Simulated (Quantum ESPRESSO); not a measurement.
# ZnSe (Stilleite): zone-centre phonons, part 2 of 2

Which modes does ZnSe (Stilleite) have at the zone centre?

Quantum ESPRESSO 7.5; DFT LDA, scalar-relativistic, plane waves, PseudoDojo norm-conserving pseudopotentials.

So far. Step 2 (A first look): A gap of 1.0 eV opens on this mesh, so the crystal is taken as an insulator; the start stands at -3.5 GPa. Step 4 (Self-consistent run for the response): The cell stands at -0.002 GPa, close enough for phonons. The relaxed cell has a = 5.567 Å (conventional setting).

## 5. Linear response at Γ

At q = 0 one unit cell holds all displacements; symmetry groups them into irreducible representations that are solved one by one. The response to a field gives ε∞ and the Born charges, which polar modes need.

ph.in

```
phonons
 &inputph
    prefix='x',
    outdir='./tmp',
    fildyn='g.dyn',
    tr2_ph=1.0d-18,
    epsil=.true.,
 /
0.000000000000 0.000000000000 0.000000000000
```

Command:

```sh
> OMP_NUM_THREADS=1 mpirun -n 4 ph.x -nk 4 -in ph.in > ph.out
```

The log of the run:

```text
[banners, grids, parts of the stress and lines that vanish by symmetry left out]
[banner, memory and clock lines left out]
Program PHONON v.7.5

     ./tmp/x.save/

     IMPORTANT: XC functional enforced from input :
     Exchange-correlation= PW
                           (   1   4   0   0   0   0   0)
     Any further DFT definition will be discarded
     Please, verify this is what you really want

     G-vector sticks info

     Reading collected, re-writing distributed wavefunctions in ./tmp/

     Number and degeneracy of irreps per q-point
       N         xq(1)         xq(2)         xq(3)   N irreps
       1   0.000000000   0.000000000   0.000000000       2
        3   3

     Calculation of q =    0.0000000   0.0000000   0.0000000

     phonons

     bravais-lattice index     =            2
     lattice parameter (alat)  =      10.5194  a.u.
     unit-cell volume          =     291.0136 (a.u.)^3
     number of atoms/cell      =            2
     number of atomic types    =            2
     kinetic-energy cut-off    =      95.0000  Ry
     charge density cut-off    =     380.0000  Ry
     convergence threshold     =      1.0E-18
     beta                      =       0.7000
     number of iterations used =            4
     Exchange-correlation= PW
                           (   1   4   0   0   0   0   0)

     celldm(1)=   10.51940  celldm(2)=    0.00000  celldm(3)=    0.00000
     celldm(4)=    0.00000  celldm(5)=    0.00000  celldm(6)=    0.00000

     crystal axes: (cart. coord. in units of alat)
               a(1) = ( -0.5000  0.0000  0.5000 )
               a(2) = (  0.0000  0.5000  0.5000 )
               a(3) = ( -0.5000  0.5000  0.0000 )

     reciprocal axes: (cart. coord. in units 2 pi/alat)
               b(1) = ( -1.0000 -1.0000  1.0000 )
               b(2) = (  1.0000  1.0000  1.0000 )
               b(3) = ( -1.0000  1.0000 -1.0000 )

     Atoms inside the unit cell:

     Cartesian axes

     site n.  atom      mass           positions (alat units)
        1  Zn     65.3800   tau(    1) = (    0.00000    0.00000    0.00000  )
        2  Se     78.9710   tau(    2) = (   -0.25000    0.25000    0.25000  )

     Computing dynamical matrix for
                    q = (   0.0000000   0.0000000   0.0000000 )

     25 Sym.Ops. (with q -> -q+G )

     G cutoff = 1065.1383  (  36325 G-vectors)     FFT grid: ( 48, 48, 48)
     number of k points=    29
                       cart. coord. in units 2pi/alat
        k(    1) = (   0.0000000   0.0000000   0.0000000), wk =   0.0039062
        k(    2) = (  -0.1250000   0.1250000  -0.1250000), wk =   0.0312500
        k(    3) = (  -0.2500000   0.2500000  -0.2500000), wk =   0.0312500
        [... further k-points left out ...]

     PseudoPot. # 1 for Zn read from file:
     ./pseudo/Zn.upf
     Pseudo is Norm-conserving + core correction, Zval = 20.0
     Using radial grid of 1296 points,  6 beta functions with:
                l(1) =   0
                l(2) =   0
                l(3) =   1
                l(4) =   1
                l(5) =   2
                l(6) =   2

     PseudoPot. # 2 for Se read from file:
     ./pseudo/Se.upf
     Pseudo is Norm-conserving + core correction, Zval = 16.0
     Using radial grid of 1198 points,  6 beta functions with:
                l(1) =   0
                l(2) =   0
                l(3) =   1
                l(4) =   1
                l(5) =   2
                l(6) =   2

     Mode symmetry, T_d (-43m)  point group:

     Electric field:
     Dielectric constant
     Born effective charges as d Force / d E

     Atomic displacements:
     There are    2 irreducible representations

     Representation     1      3 modes -  To be done

     Representation     2      3 modes -  To be done

     Alpha used in Ewald sum =   2.8000

     Electric Fields Calculation

      iter #   1   av.it.:   7.9
      thresh= 1.000E-02 alpha_mix =  0.700 |ddv_scf|^2 =  5.516E-08

      iter #   2   av.it.:  16.8
      thresh= 2.349E-05 alpha_mix =  0.700 |ddv_scf|^2 =  4.381E-09

      iter #   3   av.it.:  16.6
      thresh= 6.619E-06 alpha_mix =  0.700 |ddv_scf|^2 =  1.556E-10

      iter #   4   av.it.:  16.7
      thresh= 1.247E-06 alpha_mix =  0.700 |ddv_scf|^2 =  2.212E-12

      iter #   5   av.it.:  16.4
      thresh= 1.487E-07 alpha_mix =  0.700 |ddv_scf|^2 =  7.829E-14

      iter #   6   av.it.:  16.9
      thresh= 2.798E-08 alpha_mix =  0.700 |ddv_scf|^2 =  2.903E-16

      iter #   7   av.it.:  17.2
      thresh= 1.704E-09 alpha_mix =  0.700 |ddv_scf|^2 =  7.823E-18

      iter #   8   av.it.:  17.6
      thresh= 2.797E-10 alpha_mix =  0.700 |ddv_scf|^2 =  2.379E-20

     End of electric fields calculation

          Dielectric constant in cartesian axis

          (       8.348481907       0.000000000       0.000000000 )
          (       0.000000000       8.348481907       0.000000000 )
          (       0.000000000       0.000000000       8.348481907 )

          Effective charges (d Force / dE) in cartesian axis without acoustic sum rule applied (asr)

           atom    1  Zn    Mean Z*:        1.97900
      Ex  (        1.97900        0.00000       -0.00000 )
      Ey  (        0.00000        1.97900        0.00000 )
      Ez  (       -0.00000        0.00000        1.97900 )
           atom    2  Se    Mean Z*:       -2.03014
      Ex  (       -2.03014        0.00000       -0.00000 )
      Ey  (        0.00000       -2.03014       -0.00000 )
      Ez  (       -0.00000       -0.00000       -2.03014 )

          Effective charges Sum: Mean:       -0.05114
             -0.05114        0.00000       -0.00000
              0.00000       -0.05114       -0.00000
             -0.00000        0.00000       -0.05114

          Effective charges (d Force / dE) in cartesian axis with asr applied:
           atom    1  Zn    Mean Z*:        2.00457
      E*x (        2.00457        0.00000       -0.00000 )
      E*y (        0.00000        2.00457        0.00000 )
      E*z (       -0.00000        0.00000        2.00457 )
           atom    2  Se    Mean Z*:       -2.00457
      E*x (       -2.00457        0.00000        0.00000 )
      E*y (       -0.00000       -2.00457       -0.00000 )
      E*z (        0.00000       -0.00000       -2.00457 )

     Representation #   1 modes #   1   2   3

     Self-consistent Calculation

      iter #   1   av.it.:  10.2
      thresh= 1.000E-02 alpha_mix =  0.700 |ddv_scf|^2 =  4.040E-06

      iter #   2   av.it.:  16.8
      thresh= 2.010E-04 alpha_mix =  0.700 |ddv_scf|^2 =  9.569E-07

      iter #   3   av.it.:  16.4
      thresh= 9.782E-05 alpha_mix =  0.700 |ddv_scf|^2 =  5.877E-10

      iter #   4   av.it.:  16.6
      thresh= 2.424E-06 alpha_mix =  0.700 |ddv_scf|^2 =  8.658E-12

      iter #   5   av.it.:  16.9
      thresh= 2.942E-07 alpha_mix =  0.700 |ddv_scf|^2 =  2.570E-13

      iter #   6   av.it.:  16.9
      thresh= 5.070E-08 alpha_mix =  0.700 |ddv_scf|^2 =  2.955E-15

[...]
End of self-consistent calculation

     Convergence has been achieved

     Representation #   2 modes #   4   5   6

     Self-consistent Calculation

[...]
iter #   3   av.it.:  16.9
      thresh= 8.364E-05 alpha_mix =  0.700 |ddv_scf|^2 =  2.308E-09

      iter #   4   av.it.:  17.5
      thresh= 4.805E-06 alpha_mix =  0.700 |ddv_scf|^2 =  2.993E-10

      iter #   5   av.it.:  17.2
      thresh= 1.730E-06 alpha_mix =  0.700 |ddv_scf|^2 =  1.352E-12

      iter #   6   av.it.:  17.6
      thresh= 1.163E-07 alpha_mix =  0.700 |ddv_scf|^2 =  6.174E-15

      iter #   7   av.it.:  17.4
      thresh= 7.857E-09 alpha_mix =  0.700 |ddv_scf|^2 =  1.868E-16

      iter #   8   av.it.:  17.8
      thresh= 1.367E-09 alpha_mix =  0.700 |ddv_scf|^2 =  1.756E-18

      iter #   9   av.it.:  17.8
      thresh= 1.325E-10 alpha_mix =  0.700 |ddv_scf|^2 =  5.443E-20

     End of self-consistent calculation

     Convergence has been achieved

     Number of q in the star =    1
     List of q in the star:
          1   0.000000000   0.000000000   0.000000000

          Dielectric constant in cartesian axis

          (       8.348481907       0.000000000       0.000000000 )
          (       0.000000000       8.348481907       0.000000000 )
          (       0.000000000       0.000000000       8.348481907 )

          Effective charges (d Force / dE) in cartesian axis without acoustic sum rule applied (asr)

           atom    1  Zn    Mean Z*:        1.97900
      Ex  (        1.97900        0.00000       -0.00000 )
      Ey  (        0.00000        1.97900        0.00000 )
      Ez  (       -0.00000        0.00000        1.97900 )
           atom    2  Se    Mean Z*:       -2.03014
      Ex  (       -2.03014        0.00000       -0.00000 )
      Ey  (        0.00000       -2.03014       -0.00000 )
      Ez  (       -0.00000       -0.00000       -2.03014 )

          Effective charges Sum: Mean:       -0.05114
             -0.05114        0.00000       -0.00000
              0.00000       -0.05114       -0.00000
             -0.00000        0.00000       -0.05114

          Effective charges (d Force / dE) in cartesian axis with asr applied:
           atom    1  Zn    Mean Z*:        2.00457
      E*x (        2.00457        0.00000       -0.00000 )
      E*y (        0.00000        2.00457        0.00000 )
      E*z (       -0.00000        0.00000        2.00457 )
           atom    2  Se    Mean Z*:       -2.00457
      E*x (       -2.00457        0.00000        0.00000 )
      E*y (       -0.00000       -2.00457       -0.00000 )
      E*z (        0.00000       -0.00000       -2.00457 )

     Diagonalizing the dynamical matrix

     q = (    0.000000000   0.000000000   0.000000000 )

 **************************************************************************
     freq (    1) =      -0.048099 [THz] =      -1.604415 [cm-1]
     freq (    2) =      -0.048099 [THz] =      -1.604415 [cm-1]
     freq (    3) =      -0.048099 [THz] =      -1.604415 [cm-1]
     freq (    4) =       6.573812 [THz] =     219.278753 [cm-1]
     freq (    5) =       6.573812 [THz] =     219.278753 [cm-1]
     freq (    6) =       6.573812 [THz] =     219.278753 [cm-1]
 **************************************************************************

     Mode symmetry, T_d (-43m)  point group:

     freq (   1-   3) =         -1.6  [cm-1]   --> T_2  G_15 P_4   I+R
     freq (   4-   6) =        219.3  [cm-1]   --> T_2  G_15 P_4   I+R
```

Elapsed: 8.2 min, on 4 MPI ranks of Arm Neoverse V1, shared host; 33 min of CPU time.

This step gave:

```
miss of the charge sum rule                                       : 0.05114 e
largest acoustic frequency at the zone centre before the sum rule : -1.6 cm⁻¹
highest optical zone-centre mode (no LO-TO term)                  : 219.3 cm⁻¹
lowest optical zone-centre mode                                   : 219.3 cm⁻¹
mean high-frequency dielectric constant                           : 8.348
largest Born charge in size (third of the trace)                  : 2.030 e
```

Born charge (rows field, columns displacement), before the sum rule (e), principal values of the symmetric part by kind of site:

```tsv
atom	atoms with these values	low	middle	high	mean
Zn1	1	1.98	1.98	1.98	1.98
Se2	1	-2.03	-2.03	-2.03	-2.03
```

In full for Se2:

```
-2.03  0.00  0.00
 0.00 -2.03  0.00
 0.00  0.00 -2.03
```

High-frequency dielectric tensor:

```
8.35 0.00 0.00
0.00 8.35 0.00
0.00 0.00 8.35
```

The acoustic modes at Γ come out as far as 1.6 cm⁻¹ from zero, where they should vanish, a small numerical error; the Born charges miss their sum rule by 0.051 e, too much: mesh or cutoff is short for the field response.

## 6. Zone-centre analysis

A rigid shift of the crystal must cost nothing, but grids and finite bases break this; the acoustic sum rule is imposed before the matrix is diagonalised again. With Born charges the intensities follow, and the static dielectric tensor.

dynmat.in

```
 &input
    fildyn='g.dyn',
    asr='simple',
    fileig='dynmat.eig',
    lperm=.true.,
 /
```

Command:

```sh
> dynmat.x -in dynmat.in > dynmat.out
```

The log of the run:

```text
[banner, memory and clock lines left out]
Program DYNMAT v.7.5

     Reading Dynamical Matrix from file g.dyn
     ...Force constants read
     ...epsilon and Z* read
     A direction for q was not specified:TO-LO splitting will be absent

     Polarizability (A^3 units)
     multiply by 0.289898 for Clausius-Mossotti correction
        25.217638    0.000000    0.000000
         0.000000   25.217638    0.000000
         0.000000    0.000000   25.217638

     IR activities are in (D/A)^2/amu units

# mode   [cm-1]    [THz]      IR
    1      0.00    0.0000    0.0000
    2      0.00    0.0000    0.0000
    3      0.00    0.0000    0.0000
    4    219.28    6.5739    2.5919
    5    219.28    6.5739    2.5919
    6    219.28    6.5739    2.5919

Electronic dielectric permittivity tensor (relative, adimensional)
         8.348482    0.000000    0.000000
         0.000000    8.348482    0.000000
         0.000000    0.000000    8.348482

 ... with zone-center polar mode contributions
        11.014419    0.000000    0.000000
         0.000000   11.014419    0.000000
         0.000000    0.000000   11.014419
```

Run time: 0.45 s. Hardware: 1 thread.

This step gave:

| Property | Result |
| --- | --- |
| mean static dielectric constant | 11.01 |

Unit eigenvectors of the mass-weighted matrix after the sum rule; no LO-TO term. The modes at Γ (shares of kinetic energy by element, %):

```tsv
mode	frequency (cm⁻¹)	symmetry	Zn %	Se %
1	0.0	acoustic	45	55
2	0.0	acoustic	45	55
3	0.0	acoustic	45	55
4	219.3	T2	55	45
5	219.3	T2	55	45
6	219.3	T2	55	45
```

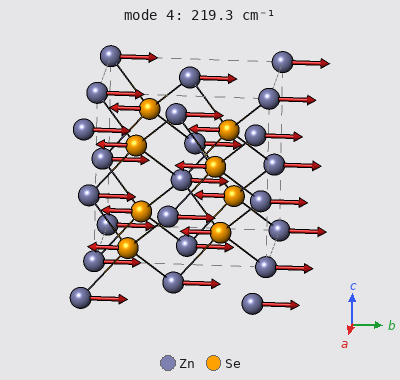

Displacement patterns of mode 4 at Γ; arrows are exaggerated. Bonds to atoms that aren't drawn are left out. 2×1×1 conventional cells are drawn. Some periodic images of atoms are drawn too.

Degenerate modes summed, no LO-TO term. Infrared lines, with heights relative to the strongest:

```tsv
position (cm⁻¹)	lines merged	label	IR intensity, relative
219	3	T2	100
```

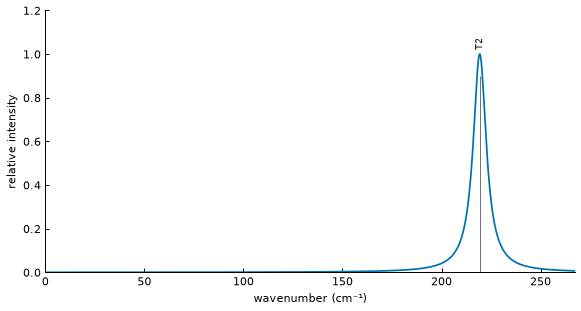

The infrared spectrum, broadened with Lorentzians of width 8 cm⁻¹; bars mark the lines.

Static dielectric tensor (ions relaxed, fixed cell):

```
11.01  0.00  0.00
 0.00 11.01  0.00
 0.00  0.00 11.01
```

The rule moves no optical mode by more than 0.1 cm⁻¹.

## 7. The LO-TO splitting (1 0 0)

A longitudinal polar mode sets up a macroscopic field that stiffens it; the term hangs on the direction from which q goes to zero.

dynmat.in

```
 &input
    fildyn='g.dyn',
    asr='simple',
    fileig='dynmat.eig',
    q(1)=1.0,
    q(2)=0.0,
    q(3)=0.0,
 /
```

Command:

```sh
> dynmat.x -in dynmat.in > dynmat.out
```

The log of the run:

```text
[banner, memory and clock lines left out]
Program DYNMAT v.7.5

     Reading Dynamical Matrix from file g.dyn
     ...Force constants read
     ...epsilon and Z* read

     Polarizability (A^3 units)
     multiply by 0.289898 for Clausius-Mossotti correction
        25.217638    0.000000    0.000000
         0.000000   25.217638    0.000000
         0.000000    0.000000   25.217638

     IR activities are in (D/A)^2/amu units

# mode   [cm-1]    [THz]      IR
    1      0.00    0.0000    0.0000
    2      0.00    0.0000    0.0000
    3      0.00    0.0000    0.0000
    4    219.28    6.5739    2.5919
    5    219.28    6.5739    2.5919
    6    251.87    7.5509    2.5919
```

Elapsed: 0.45 s, on 1 thread.

This step gave:

```
highest mode moved by the LO-TO term : 251.9 cm⁻¹
```

Zone-centre frequencies as printed; negative means imaginary. Modes:

```tsv
mode	frequency (cm⁻¹)
1	0
2	0
3	0
4	219.3
5	219.3
6	251.9
```

The field moves one mode, from 219 to 252 cm⁻¹; the others stay.

## 8. What came out

| Property | Result |
| --- | --- |
| space group after relaxation | F-43m |
| volume per atom | 21.6 Å³ |
| gap on the k-mesh | 1.25 eV |
| highest optical zone-centre mode (no LO-TO term) | 219.3 cm⁻¹ |
| highest mode moved by the LO-TO term (probably not converged in the k mesh) | 251.9 cm⁻¹ |
| mean high-frequency dielectric constant (probably not converged in the k mesh) | 8.35 |
| largest Born charge in size (third of the trace) (probably not converged in the k mesh) | 2.03 e |
| mean static dielectric constant (probably not converged in the k mesh) | 11.0 |
| imaginary optical modes at the zone centre (no q mesh in this session) | none |

What this shows: At the LDA level the optical modes of ZnSe (Stilleite) at the zone centre (no LO-TO term) lie at 219 cm⁻¹. Along the directions run, the highest mode that the macroscopic field moves lies at 252 cm⁻¹. Lattice motion raises the mean dielectric constant from 8.348 to 11.01. The Born charges miss their sum rule by 0.051 e, a sign that the k mesh or the cutoff is short for the field response. ε∞, the Born charges and what follows from them are probably not converged in the k mesh. The Lyddane-Sachs-Teller relation holds: (ωLO/ωTO)² is 1.32 and ε₀/ε∞ is 1.32. These are harmonic frequencies at zero temperature: anharmonic shifts and linewidths and thermal expansion are left out.

Computed beside measured:

```
             quantity  measured  LDA PseudoDojo norm-conserving, Quantum ESPRESSO
Raman mode, TO (cm⁻¹)       207                                      219 (+5.9 %)
```

Measured values from arxiv:2008.07187 (2020).

**Verdict.** The Raman mode is off by +5.9 %: fair agreement. The grades are ours: good and fair within 3 and 7 % for the Raman mode. Zero-point motion and thermal expansion are not in the computed Raman mode. Limits of convergence are named above.

[Host names and launcher messages were left out of these logs when they were recorded.]

[Logs are printed without paths, hosts, clocks, repeated set-up lines and the standing remarks that a program may print on its own settings, such as how far it seeks lower states.]

[Hosts, paths, dates, database ids (printed as entryN), source tags and the programs' standing remarks are cut or masked in the printed files.]
